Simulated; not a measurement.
## Run report: C₃H₁₅Si₃Sm, single-point calculation

- system: C₃H₁₅Si₃Sm (Sm(CH2SiH3)3), multiplicity 6
- method: UHF, rpa/def2-mTZVP

The geometry was changed on purpose from one at this level: PBE0-D4/def2-SVP.

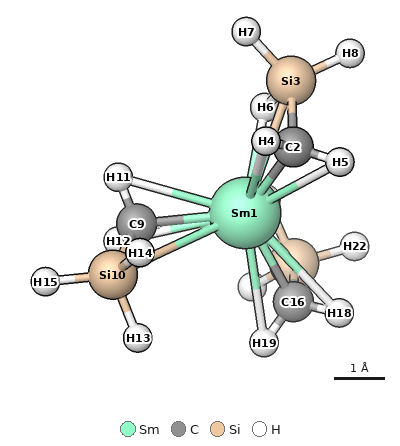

*The input geometry (ball-and-stick view, seen at a tilt; atoms are numbered from 1 in the order of the input). Sticks mark near contacts.*

Input:
```yaml
crystal:
  periodic: [false, false, false]
  atoms:
    - {symbol: Sm, position_ang: [0.095618, -0.178626, 0.025350]}
    - {symbol: C, position_ang: [2.287565, 0.062156, 0.565611]}
    - {symbol: Si, position_ang: [2.740149, 0.123193, -1.056080]}
    - {symbol: H, position_ang: [2.497972, 0.911778, 1.079756]}
    - {symbol: H, position_ang: [2.655072, -0.742562, 1.064861]}
    - {symbol: H, position_ang: [1.500838, -0.094279, -1.752629]}
    - {symbol: H, position_ang: [3.141300, 1.343269, -1.547420]}
    - {symbol: H, position_ang: [3.531147, -0.881666, -1.564777]}
    - {symbol: C, position_ang: [-1.041400, 1.717652, 0.066500]}
    - {symbol: Si, position_ang: [-1.411779, 2.307825, 1.624482]}
    - {symbol: H, position_ang: [-0.479978, 2.401401, -0.441676]}
    - {symbol: H, position_ang: [-1.900314, 1.565463, -0.461989]}
    - {symbol: H, position_ang: [-2.174632, 1.380559, 2.312880]}
    - {symbol: H, position_ang: [-0.249090, 2.472305, 2.357769]}
    - {symbol: H, position_ang: [-2.092847, 3.509347, 1.697388]}
    - {symbol: C, position_ang: [-1.179286, -2.002901, 0.470008]}
    - {symbol: Si, position_ang: [-1.325920, -2.365693, -1.167717]}
    - {symbol: H, position_ang: [-0.707001, -2.719802, 1.010778]}
    - {symbol: H, position_ang: [-2.059548, -1.758936, 0.912133]}
    - {symbol: H, position_ang: [-2.557673, -2.198091, -1.754748]}
    - {symbol: H, position_ang: [-0.543821, -1.340145, -1.806679]}
    - {symbol: H, position_ang: [-0.726356, -3.512248, -1.633819]}
basis:
  gaussian: {orbitals: def2-mTZVP}
magnetization: {spin_polarized: true, initial_magnetization: 5}
hamiltonian: {xc: {name: HF}}
correlation: {method: rpa}
accuracy: high
scf: {omitted_lower_state_checks: [starts]}
```

Command:
```bash
dft run in.yaml --threads 4 --pin off --events-out ev --progress --plain --max-ram 6963MiB
```

What the program printed:
```
Functional definition: HF
  name "HF"
  cite "Fock, Z. Phys. 61, 126 (1930) doi:10.1007/BF01340294"
  parent pbe
  exchange = exact_x
  correlation = 0
these checks for a lower state are left out or cut short: starts
basis functions trapped inside cores are left out: 1
5010 factors; integrals over basis functions are off by at most 4.4e-8 eV
mean field evaluation 1: about -44674.1412 eV, gradient 1.8e2 eV
mean field evaluation 2: about -44674.1650 eV, gradient 1.8e2 eV
mean field evaluation 4: about -44661.2235 eV, gradient 2.5e2 eV
mean field evaluation 8: about -44763.8272 eV, gradient 3.1e0 eV
mean field evaluation 16: about -44764.0600 eV, gradient 2.4e-1 eV
mean field evaluation 32: about -44764.1787 eV, gradient 1.2e-4 eV
mean field -44764.17867155 eV, -1645.0532239295 hartree, gradient 2.0e-8 eV, S^2 8.759790; 0 other end points of the search recorded, 0 dependent functions left out
22 core orbitals not correlated, not the lowest: weight in the atoms' cores, before any rotation towards them, 1.000 or more for the frozen orbitals, at most 0.000 for the correlated occupied ones
reference -44764.17867155 eV, -1645.0532239295 hartree; 35, 30 occupied and 179, 184 virtual orbitals, 5010 factors
Total energy: -44808.78608294 eV, -1646.6925160620 hartree
Checks for a lower state left out: starts
```

Results in brief:

| quantity | value |
| --- | --- |
| outcome | converged |
| total energy | −44808.7861 eV |
| mean-field energy | −44764.1787 eV |
| ⟨S²⟩ | 8.760 |
| SCF solution under orbital rotations | stable |
| hardware | 4 threads of AMD EPYC, 15 GiB of memory available, shared host |
| wall time | 62 s (CPU time 4 min) |
| peak memory | 3.3 GiB |
